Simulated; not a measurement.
## YOF (P4/nmm):H_i (+1), local modes and isotope shifts

Which modes are local to H_i in YOF (P4/nmm), and how do they shift with mass?

Calculated with an electronic-structure code; plane-wave PAW DFT, LDA; finite-displacement force constants among the atoms nearest to a defect, the others at rest.

**1. The structure**

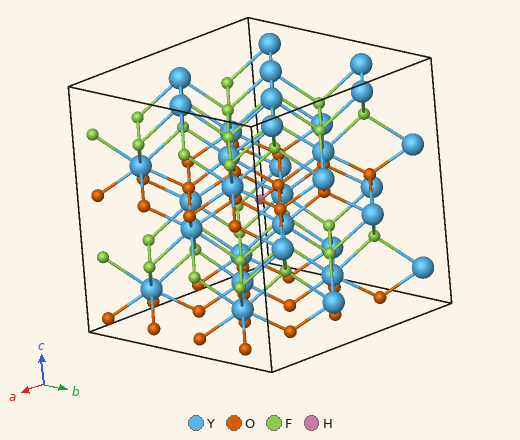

The starting structure, seen slightly off an axis (yttrium blue, oxygen orange, fluorine green, hydrogen pink).

The cell holds 97 atoms: 32 Y, 32 O, 32 F and 1 H. Cell: a = 10.665 Å, b = 10.665 Å, c = 10.711 Å, α = 90.0°, β = 90.0°, γ = 90.0°. It derives from YOF (space group P4/nmm). Nearest the centre at fractional (0.556, 0.444, 0.203): H97 at 0.20 Å, O77 at 0.87 Å, Y49 at 2.11 Å, O80 at 2.16 Å, O55 at 2.16 Å, F83 at 2.33 Å, Y75 at 2.35 Å, Y4 at 2.35 Å. The cell carries charge +1.

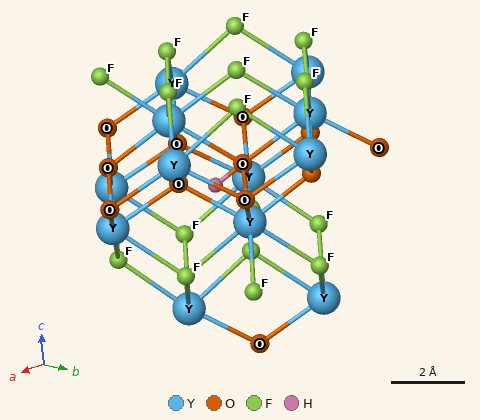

The atoms within 5 Å of the centre.

The cell's shortest repeat is 10.7 Å.

**2. Vibrational modes, charge +1**

Displacing only the atoms next to the defect is far cheaper than the whole cell and serves for modes that stay there; each atom costs up to six self-consistent solves.

The 8 atoms nearest to the defect's light atom are displaced in turn, the others stay at rest.

phon.qp1/input.yaml

```yaml
crystal:
  lattice:
    - [7.54145302, 7.54145302, 0.0]
    - [-7.54145302, 7.54145302, 0.0]
    - [0.0, 0.0, 10.71065542]
  atoms:
    - { symbol: "Y", position: [0.12288743611, 0.37434659008, 0.35830790067] }
    - { symbol: "Y", position: [0.37472120268, 0.12451183878, 0.35718334915] }
    - { symbol: "Y", position: [0.12215492965, 0.12234384196, 0.14363537891] }
    - { symbol: "Y", position: [0.3602476838, 0.36621857597, 0.13774350327] }
    - { symbol: O, position: [0.00041890153, -0.00055876193, 0.2524447086] }
    - { symbol: O, position: [0.24662632014, 0.2472459551, 0.25057889818] }
    - { symbol: O, position: [-0.0012900798, 0.2496916034, 0.2501817348] }
    - { symbol: O, position: [0.25011289136, -0.00090465824, 0.25013114599] }
    - { symbol: F, position: [-0.00348376225, 0.24953803527, 0.00089330899] }
    - { symbol: F, position: [0.25052380034, -0.00175902426, 0.00062432267] }
    - { symbol: F, position: [0.00055149942, -0.00071975932, 0.00159703033] }
    - { symbol: F, position: [0.24482717206, 0.24701375542, 0.00028608305] }
    - { symbol: "Y", position: [0.12371483782, 0.37441863148, 0.85605432022] }
    - { symbol: "Y", position: [0.37499407508, 0.12361998251, 0.85613117704] }
    - { symbol: "Y", position: [0.12499777433, 0.12392349362, 0.64426521263] }
    - { symbol: "Y", position: [0.37370647151, 0.37383933018, 0.64356611837] }
    - { symbol: O, position: [0.00024457858, -0.00039871853, 0.75168487581] }
    - { symbol: O, position: [0.24985038549, 0.24927799959, 0.75056553828] }
    - { symbol: O, position: [2.38255e-06, 0.24929119013, 0.75027564442] }
    - { symbol: O, position: [0.25027053284, -0.00106605113, 0.74980709675] }
    - { symbol: F, position: [0.00028572113, 0.24981234495, 0.50032437305] }
    - { symbol: F, position: [0.25073151743, -0.00104823974, 0.49975804764] }
    - { symbol: F, position: [0.00053789869, -0.00069975827, 0.5011064027] }
    - { symbol: F, position: [0.25092387109, 0.24962304628, 0.49959998301] }
    - { symbol: "Y", position: [0.12547063161, 0.87437824555, 0.35788288582] }
    - { symbol: "Y", position: [0.37237201947, 0.62747890242, 0.35751649309] }
    - { symbol: "Y", position: [0.12441528188, 0.62493816881, 0.14326350925] }
    - { symbol: "Y", position: [0.37491585328, 0.87544731308, 0.14326877784] }
    - { symbol: O, position: [-0.00084134221, 0.49982635318, 0.25052052885] }
    - { symbol: O, position: [0.25064365934, 0.74918788888, 0.25034123071] }
    - { symbol: O, position: [0.00073998095, 0.74974515119, 0.25011887351] }
    - { symbol: O, position: [0.25235072283, 0.49839773279, 0.25075508671] }
    - { symbol: F, position: [0.00164720112, 0.74930184472, 0.00061383377] }
    - { symbol: F, position: [0.24879437262, 0.49691904533, 0.00032097282] }
    - { symbol: F, position: [-1.477021e-05, 0.49926364291, 0.00080867542] }
    - { symbol: F, position: [0.25222906139, 0.7476557755, 0.00049334166] }
    - { symbol: "Y", position: [0.1259657856, 0.87387273696, 0.85653084629] }
    - { symbol: "Y", position: [0.37580860489, 0.62403322885, 0.85549582963] }
    - { symbol: "Y", position: [0.12538018826, 0.62425132503, 0.64363678517] }
    - { symbol: "Y", position: [0.37558895161, 0.87447512127, 0.64363967639] }
    - { symbol: O, position: [0.00020559974, 0.49979509806, 0.75011583381] }
    - { symbol: O, position: [0.25078344017, 0.74904698091, 0.74925943875] }
    - { symbol: O, position: [0.0008977487, 0.74957438578, 0.74980781909] }
    - { symbol: O, position: [0.24991739322, 0.49903649619, 0.75057958045] }
    - { symbol: F, position: [0.00092455558, 0.74910322285, 0.49974943041] }
    - { symbol: F, position: [0.25026516422, 0.49997732339, 0.49979893037] }
    - { symbol: F, position: [-0.00011631828, 0.49945061103, 0.49992500004] }
    - { symbol: F, position: [0.2525317132, 0.74734939549, 0.49784600606] }
    - { symbol: "Y", position: [0.63167203345, 0.36817741518, 0.36799428972] }
    - { symbol: "Y", position: [0.87612246812, 0.12371932718, 0.35834853697] }
    - { symbol: "Y", position: [0.62462212044, 0.12618351991, 0.14407539646] }
    - { symbol: "Y", position: [0.87367434947, 0.3752261874, 0.14407989639] }
    - { symbol: O, position: [0.50002110235, 0.00071744298, 0.2505397078] }
    - { symbol: O, position: [0.74980918608, 0.25003588718, 0.25398601441] }
    - { symbol: O, position: [0.49924268269, 0.25572556568, 0.25029406767] }
    - { symbol: O, position: [0.75016581023, 0.00113907267, 0.25017487307] }
    - { symbol: F, position: [0.49469607553, 0.24888322504, 0.00096537428] }
    - { symbol: F, position: [0.75028803216, 0.00334375686, 0.0008905168] }
    - { symbol: F, position: [0.50056901488, -0.00032357786, 0.00082941015] }
    - { symbol: F, position: [0.74575056512, 0.25410025899, 0.0029273892] }
    - { symbol: "Y", position: [0.62404898093, 0.37580973597, 0.85590495896] }
    - { symbol: "Y", position: [0.87495396313, 0.12488798848, 0.85733337394] }
    - { symbol: "Y", position: [0.62515618601, 0.12423659284, 0.64544759166] }
    - { symbol: "Y", position: [0.87560449729, 0.37467593892, 0.64543109323] }
    - { symbol: O, position: [0.50005505333, -0.000366343, 0.75013911505] }
    - { symbol: O, position: [0.74994871689, 0.24989470164, 0.75154985077] }
    - { symbol: O, position: [0.49966514736, 0.24977745293, 0.75055805449] }
    - { symbol: O, position: [0.75055158509, -0.00016458132, 0.75027173055] }
    - { symbol: F, position: [0.50202944625, 0.24871828075, 0.50086915839] }
    - { symbol: F, position: [0.75002416851, -0.00044475866, 0.50031648445] }
    - { symbol: F, position: [0.50038385766, 1.234599e-05, 0.49994605487] }
    - { symbol: F, position: [0.75088695367, 0.24894899216, 0.50220462553] }
    - { symbol: "Y", position: [0.62550048149, 0.87697727296, 0.35830992641] }
    - { symbol: "Y", position: [0.87535708391, 0.62511942747, 0.35718481959] }
    - { symbol: "Y", position: [0.6336513227, 0.63961710257, 0.13776540571] }
    - { symbol: "Y", position: [0.87751104565, 0.87769407196, 0.1436340776] }
    - { symbol: O, position: [0.50333058754, 0.49654625545, 0.23637779406] }
    - { symbol: O, position: [0.7525965327, 0.75322900038, 0.25059089378] }
    - { symbol: O, position: [0.50144723039, 0.74752294461, 0.25075316519] }
    - { symbol: O, position: [0.74415916136, 0.50061195283, 0.25029514228] }
    - { symbol: F, position: [0.50296238897, 0.75087666514, 0.00030490212] }
    - { symbol: F, position: [0.75075990021, 0.50514751472, 0.00093545817] }
    - { symbol: F, position: [0.50153716787, 0.49807073628, -0.00117227565] }
    - { symbol: F, position: [0.75287381842, 0.75501706138, 0.00029562365] }
    - { symbol: "Y", position: [0.62541926565, 0.87611095902, 0.85605581654] }
    - { symbol: "Y", position: [0.8762222797, 0.62484002651, 0.85611690121] }
    - { symbol: "Y", position: [0.62599669537, 0.62613531078, 0.64355177245] }
    - { symbol: "Y", position: [0.87591188301, 0.87483741479, 0.64426292594] }
    - { symbol: O, position: [0.49988089648, 0.49996114207, 0.7460390383] }
    - { symbol: O, position: [0.75055419403, 0.74998786298, 0.75055580336] }
    - { symbol: O, position: [0.50079249383, 0.74991785805, 0.75057915009] }
    - { symbol: O, position: [0.75005878364, 0.50016568727, 0.75054240798] }
    - { symbol: F, position: [0.49990319498, 0.74963375951, 0.49980067529] }
    - { symbol: F, position: [0.75118908222, 0.49781041661, 0.50086408088] }
    - { symbol: F, position: [0.50041309215, 0.49950116676, 0.49064954435] }
    - { symbol: F, position: [0.75025543608, 0.74891370071, 0.49960337022] }
    - { symbol: H, position: [0.55664777478, 0.44319928462, 0.18383348635] }
  host:
    repeats: [2, 2, 2]
    atoms:
      - { symbol: "Y", position: [0.25, 0.75, 0.71316734] }
      - { symbol: "Y", position: [0.75, 0.25, 0.71316734] }
      # ... 10 more atoms of the perfect host
total_charge: 1
basis:
  ecutwfc: 420
  xc_grid: 2
hamiltonian:
  xc: lda
kpoints:
  mp_grid: { grid: [1, 1, 1] }
scf:
  occupations: { method: fermi_dirac, width: 0.01 }
  max_iter: 100
output: {}
checkpoint:
  read: "../qp1.relax_smeared.run"
  write: "../phon.qp1.run"
  compress: false
  write_wavefunctions: false
  write_every: 100000
phonons:
  supercell: [1, 1, 1]
  displaced_sites: [3, 48, 54, 74, 76, 79, 82, 96]
```

The run is started by

```
dft run input.yaml --threads 4 --pin off --max-ram 7536MiB --backend cpu --events-out ev --progress --plain --runs-dir out
```

Numbers of over 12 decimals in the logs are rounded to 6 here.

Log:

```text
[... repeated set-up lines and file paths are left out, and long positions are rounded to six places ...]
Engine: dft, x86_64-unknown-linux-gnu
Pseudopotentials: kind: paw
Pseudopotential: Y, paw, valence charge 11, recommended cutoff 420 eV (normal), Y.paw
Pseudopotential: O, paw, valence charge 6, recommended cutoff 420 eV (normal), O.paw
Pseudopotential: F, paw, valence charge 7, recommended cutoff 420 eV (normal), F.paw
Pseudopotential: H, paw, valence charge 1, recommended cutoff 420 eV (normal), H.paw
Functional definition: SPW92
  exchange = slater_x
  correlation = pw_c
Crystal: 97 atoms, lattice volume = 1218.305 Å³
Basis set: ecut = 420 eV, 23799 PW (Γ), exchange–correlation on 144×144×144 points (8 copies of the dense FFT grid, shifted against one another)
Bands: 481, of which v1, the nominal top of the filled ones, is band 384 counted from 1 (383 counted from 0)
Symmetry: 1 space group operations
k-points: 1
Non-local potential: Y, projectors of the file, l = 0: 3, l = 1: 2, l = 2: 2, l = 3: 1
Non-local potential: O, projectors of the file, l = 0: 2, l = 1: 2, l = 2: 1
Non-local potential: F, projectors of the file, l = 0: 2, l = 1: 2, l = 2: 1
Non-local potential: H, projectors of the file, l = 0: 2, l = 1: 1
PAW form: soft (Blöchl's): semilocal exchange-correlation on the pseudo side does not see the compensation charge
PAW frozen core: Y, regenerated for the run's functional, and the local potential with it (the file was generated under x = pbe(κ = 0.804, μ = 0.219515), c = pbe(β = 0.066725))
PAW frozen core: O, regenerated for the run's functional, and the local potential with it (the file was generated under x = pbe(κ = 0.804, μ = 0.219515), c = pbe(β = 0.066725))
PAW frozen core: F, regenerated for the run's functional, and the local potential with it (the file was generated under x = pbe(κ = 0.804, μ = 0.219515), c = pbe(β = 0.066725))
PAW one-centre angular grid: Y, 590 points (default); XC on 64 Gauss nodes
PAW one-centre angular grid: O, 110 points (default); XC on 64 Gauss nodes
PAW one-centre angular grid: F, 110 points (default); XC on 64 Gauss nodes
PAW one-centre angular grid: H, 110 points (default); XC on 64 Gauss nodes
Initial density: read from a saved state, or passed on in memory by an earlier SCF of this step, an earlier step, the calling program or the single point that the run made first
Initial wavefunctions: those read from a saved state, or passed on in memory by an earlier step or the calling program
Functional: x = slater, c = lda
iter 1 solved again at ethr=1.23e-11 eV; its pass at ethr=3.10e-3 eV (dr2=9.42e-8 eV) is discarded
SCF iter   1: F=—  HF=-163264.850738 eV  |F-HF|=—  |Δ(HF+E_count)|=         —  Δρ=4.01e-6  dr2=9.39e-8  ethr=1.23e-11  ⟨swp⟩=2.0  Hψ=1342  notcnv=0
preconditioner: auto → Resta (q_TF=auto, 2.526 Å⁻¹)  ε∞=3.7  [insulator: Δε(μ)=4.794 eV  Ē_g=17.038 eV  σ=0.010 eV  W_gap=1.00  n_scr=340 (ndim 8)  ℏωp=28.2 eV  f_vac=0.054  D(μ)=0.00/eV (n_scr^D=0)  ε∞_Penn≈3.7]
SCF iter   2: F=—  HF=-163264.850738 eV  |F-HF|=—  |Δ(HF+E_count)|=   7.63e-9  Δρ=2.01e-6  dr2=2.57e-8  ethr=1.22e-11  ⟨swp⟩=2.0  Hψ=704  notcnv=0
SCF iter   3: F=—  HF=-163264.850738 eV  |F-HF|=—  |Δ(HF+E_count)|=   1.11e-9  Δρ=9.93e-7  dr2=8.16e-9  ethr=3.35e-12  ⟨swp⟩=2.0  Hψ=697  notcnv=0
SCF iter   4: F=—  HF=-163264.850738 eV  |F-HF|=—  |Δ(HF+E_count)|=  7.57e-10  Δρ=1.62e-7  dr2=2.59e-10  ethr=1.06e-12  ⟨swp⟩=2.0  Hψ=703  notcnv=0
SCF iter   5: F=—  HF=-163264.850738 eV  |F-HF|=—  |Δ(HF+E_count)|=  1.75e-10  Δρ=1.60e-7  dr2=2.40e-10  ethr=1.00e-12  ⟨swp⟩=5.0  Hψ=1457  notcnv=0
SCF iter   6: F=-163264.850738 eV  HF=-163264.850738 eV  |F-HF|=0.00e0  |Δ(HF+E_count)|=  5.82e-11  Δρ=1.87e-8  dr2=4.29e-12  ethr=1.00e-12  ⟨swp⟩=3.0  Hψ=1401  notcnv=0
SCF 1 converged in 6 iterations: F = -163264.850738 eV  dr2 = 4.29e-12
[...]
SCF 9 converged in 5 iterations: F = -163264.850700 eV  dr2 = 6.79e-13
[...]
SCF 10 converged in 9 iterations: F = -163264.850696 eV  dr2 = 7.77e-13
[...]
SCF 11 converged in 5 iterations: F = -163264.850702 eV  dr2 = 7.91e-13
[...]
SCF 12 converged in 8 iterations: F = -163264.850709 eV  dr2 = 5.20e-12
[...]
SCF 13 converged in 4 iterations: F = -163264.850706 eV  dr2 = 3.61e-12
[...]
SCF 14 converged in 9 iterations: F = -163264.850730 eV  dr2 = 1.81e-13
[...]
SCF 45 converged in 5 iterations: F = -163264.850699 eV  dr2 = 6.67e-13
[...]
SCF 46 converged in 9 iterations: F = -163264.850700 eV  dr2 = 7.86e-13
[...]
SCF 47 converged in 5 iterations: F = -163264.850698 eV  dr2 = 7.72e-13
[...]
SCF 48 converged in 8 iterations: F = -163264.850709 eV  dr2 = 5.14e-12
[...]
SCF 49 converged in 4 iterations: F = -163264.850706 eV  dr2 = 3.73e-12
SCF converged after 6 iterations
Free energy (F): -163264.850738 eV
Harris-Foulkes:  -163264.850738 eV  (|F-HF|=0.00e0)
Internal energy: -163264.850738 eV  (E = F + TS)
E sigma→0 (E₀):  -163264.850738 eV
Fermi energy:    11.096851 eV
--- Per-component energies (eV) ---
  E_band       = -3184.382740
  E_kinetic    = 22078.120875
  E_local      = -43372.990954  (includes V_loc(G=0)·N_el)
  E_nonlocal   = 5741.304203
  E_hartree    = 15104.907045
  E_xc         = -10406.987210
  E_vxc        = -12694.171364  (∫ρ·V_xc dr)
  E_paw        = -97900.339945  (= ΣΔE_a)
  E_vpaw       = -5146.605421  (= ΣTr[D̂ρ^β])
  E_aug_tail   = 0.145890  (compensation charges beyond the density's cutoff)
  E_ewald      = -54526.282932
  E_core_change = 17.272288  (= ΣΔE_core)
  E_smearing   = -0.000000  (= −TS)
  E_closure    = 0.000000  (closes the sum)
  E_deformation_potential = 18.930411  (in the stress; not in F)
  Σ components = -163264.850738   (vs F -163264.850738, Δ=0.00e0)
--- Forces (eV/Å), atoms counted from 1 ---
  atom   1  Y      0.00056660    -0.00065377     0.00066600
  atom   2  Y     -0.00031988     0.00107794     0.00083031
  [... 1 atom left out ...]
  atom   4  Y      0.00084679    -0.00115438    -0.00106914
  [... 44 atoms left out ...]
  atom  49  Y     -0.00278745     0.00098805    -0.00132249
  [... 4 atoms left out ...]
  atom  54  O      0.00125644    -0.00004825    -0.00215857
  atom  55  O     -0.00091461    -0.00101229     0.00052462
  [... 19 atoms left out ...]
  atom  75  Y      0.00140149    -0.00006564    -0.00062188
  [... 1 atom left out ...]
  atom  77  O     -0.00109195     0.00003594     0.00809423
  [... 2 atoms left out ...]
  atom  80  O     -0.00084201     0.00021973     0.00052220
  [... 1 atom left out ...]
  atom  82  F      0.00030514     0.00118750    -0.00004351
  atom  83  F      0.00195929     0.00081323     0.00006042
  [... 13 atoms left out ...]
  atom  97  H      0.00199429     0.00005369    -0.00572315
  max |Σ_I F_I| component: 5.59e-7 eV/Å
--- Band table (eV) ---
  k-point 0: bands = ["-31.2110", "-31.2025", "-31.0660", "-31.0621", [... 473 left out ...] "16.8544", "16.8825", "16.8835", "16.9144"]
--- Phonons: 48 displaced members + reference (amplitude 0.0025 Å, Σ member SCF iterations 313) ---
  symmetry images taken by strict's conditions (phonons.symmetry_images: auto; settled by no image being taken that strict refuses)
  force constants formed among 8 of 97 sites (Y 3, Y 48, O 54, Y 74, O 76, O 79, F 82, H 96); the other 89 at rest. The modes move the named sites alone.
  the frequencies, the zero-point energy and the sums are of the block with the acoustic sum rule laid on its rows. Row sums over every site: 3.5e-4 eV/Å² at the most
  transpose residual: 4.2e-4 eV/Å²
  largest component of a force at the reference: 8.1e-3 eV/Å on a named site, 2.2e-3 eV/Å on a site at rest
  frequencies among the named sites at Γ of the cell (cm⁻¹): 156.67 166.53 177.80 191.57 195.81 205.21 206.10 217.16 235.22 237.08 253.39 261.31 321.56 356.62 376.90 400.78 431.93 460.81 489.68 511.92 518.22 869.96 875.16 3482.43
  unstable modes among the named sites: 0
  frequencies as built, with no sum rule (cm⁻¹): 156.66 166.53 177.80 191.57 195.81 205.20 206.11 217.16 235.22 237.08 253.39 261.31 321.56 356.62 376.90 400.77 431.93 460.80 489.68 511.92 518.22 869.96 875.13 3482.43
  zero-point energy: 0.719097 eV/cell   skipped modes (ω ≤ 0): 0
  not written: the harmonic force-constant file, the file of eigenvectors (these modes' are written with the force constants), the density of states and the dispersion, which are of every site
```

Elapsed: 6.2 min, on 4 threads of AMD EPYC 9R14 (Zen 4), shared host; peak memory 1.9 GiB; 23 min of CPU time.

In the SCF lines HF is the Harris–Foulkes energy and dr2 the Hartree energy of the density residual, in eV; the loop may stop once dr2 is under the threshold and the program's other checks hold. Hψ counts applications of the Hamiltonian.

Frequencies (cm⁻¹): 157, 167, 178, 192, 196, 205, 206, 217, 235, 237, 253, 261, 322, 357, 377, 401, 432, 461, 490, 512, 518, 870, 875, 3482.

The highest modes, neighbours within 0.3 cm⁻¹ together, with the atoms that hold the largest share of the mass-weighted motion:

```tsv
mode (cm⁻¹)	modes	mostly on	share
3482	1	H97	0.94
875	1	H97	0.97
870	1	H97	0.96
518	1	3 O atoms	0.98
512	1	3 O atoms	0.97
490	1	2 O atoms	0.96
461	1	2 O atoms	0.95
432	1	3 O atoms	0.91
401	1	2 O atoms	0.95
377	1	3 O atoms	0.62
357	1	3 O atoms	0.89
322	1	3 O atoms	0.85
```

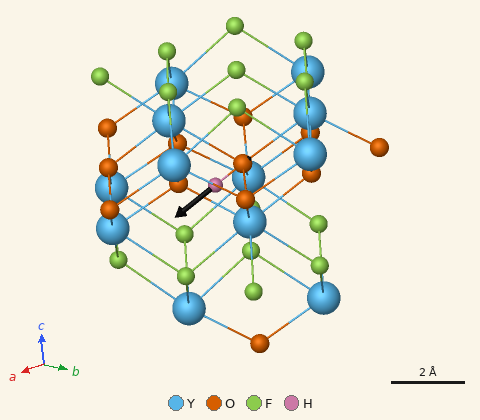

Displacements in the mode at 3482 cm⁻¹; arrows are exaggerated.

The same force constants with one atom's mass changed (harmonic; one of equivalent atoms and modes; a selection: the three modes with most weight on each atom were tried, and rows pass where the shift fits the atom's share). 0.113 u is the muon, whose zero-point motion makes the harmonic value poor.

```tsv
atom	mass (u)	new mass (u)	mode (cm⁻¹)	with the new mass (cm⁻¹)	old over new
H97	1.008	0.113	3482	10103	0.345
H97	1.008	0.113	875	2573	0.340
H97	1.008	0.113	870	2550	0.341
H97	1.008	2.014	3482	2537	1.372
H97	1.008	2.014	875	632	1.385
H97	1.008	2.014	870	630	1.380
H97	1.008	3.016	3482	2133	1.633
H97	1.008	3.016	875	538	1.625
H97	1.008	3.016	870	542	1.606
O55	15.999	17.999	490	478	1.025
O55	15.999	17.999	401	389	1.030
O77	15.999	17.999	377	367	1.027
O77	15.999	17.999	357	346	1.032
O77	15.999	17.999	322	309	1.039
```

**3. Results**

```json
{
 "atoms displaced": "8",
 "highest modes": "3482, 875, 870, 518 cm⁻¹",
 "highest mode lies on": "H97, share 0.94"
}
```

In words: The highest mode among the displaced atoms lies at 3482 cm⁻¹, with a share of 0.94 on H97. More than 3 % above the host's highest zone-centre mode (618 cm⁻¹, from a linear-response run of the host's unit cell, which may be at another functional or a lower cutoff, so it is good to some per cent) lie 3482 cm⁻¹ (H97), 875 cm⁻¹ (H97), 870 cm⁻¹ (H97). A mode above the host's spectrum can't spread into the crystal, and holding atoms can only lower the highest mode, so that one is local unless the host has higher modes off the zone centre. In the relaxed cell the nearest neighbours of H97 are O77 at 0.98 Å, F83 at 2.15 Å and O55 at 2.21 Å. Deuterium moves the 3482 cm⁻¹ mode to 2537 cm⁻¹, a ratio of 1.372 against √2 = 1.414 for a hydrogen on a fixed wall. These values are harmonic: anharmonicity lowers a free stretch of hydrogen by some per cent, and for hydrogen in a short hydrogen bond or a bridge it is much larger. Limits: harmonic modes at zero temperature, the far atoms held, one cell of 97 atoms sampled at the zone centre, and LDA's own bond lengths, which move frequencies by a few per cent.

[Logs are printed without paths, hosts, clocks, repeated set-up lines and the standing remarks that a program may print on its own settings, such as how far it seeks lower states.]

[Hosts, paths, dates, database ids (printed as entryN), source tags and the programs' standing remarks are cut or masked in the printed files.]

[For some hosts the program warned that the k-mesh of the response run may be too coarse for force constants and the static dielectric constant; such warnings are not shown here.]
